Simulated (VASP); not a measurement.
# Electron bands of CdTe, by element

CdTe, cubic, space group F4̄3m (No. 216), a = 6.480 Å. Calculated in VASP with the PBE functional and spin–orbit coupling (a plane-wave cutoff of 300 eV and 4 × 4 × 4 k-points). The size of the dots shows how much of each state lies on each element, as shares of the weight projected on atoms.

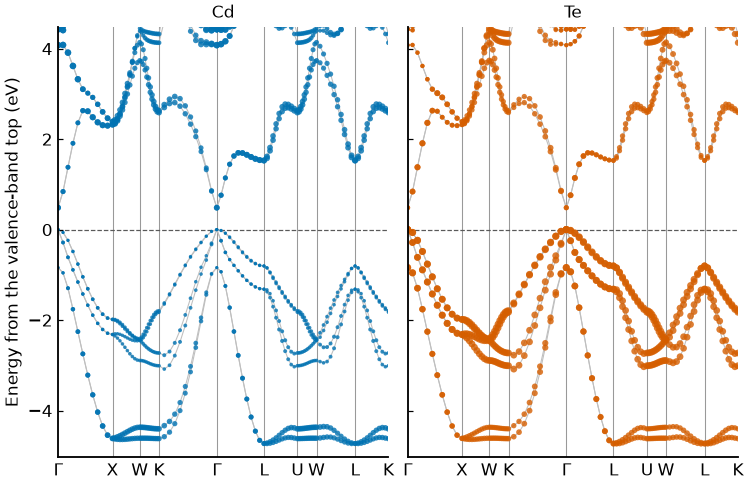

At the valence-band top, at Γ, 84 % of the weight lies on Te and 16 % on Cd. At the conduction-band bottom, at Γ, 56 % of the weight lies on Cd and 44 % on Te. Both band edges lie at Γ on this path. The smallest gap on the path, 0.48 eV, is a vertical one to within 0.01 eV. PBE as a rule gives too small a gap, so the measured one is probably larger.

Measured cost: 34 s on 8 MPI ranks of Intel Xeon 6975P-C (Granite Rapids), shared host (VASP, SCF and bands, PBE, spin-orbit, CdTe, 2 atoms, k-mesh 4×4×4, cutoff 300 eV).
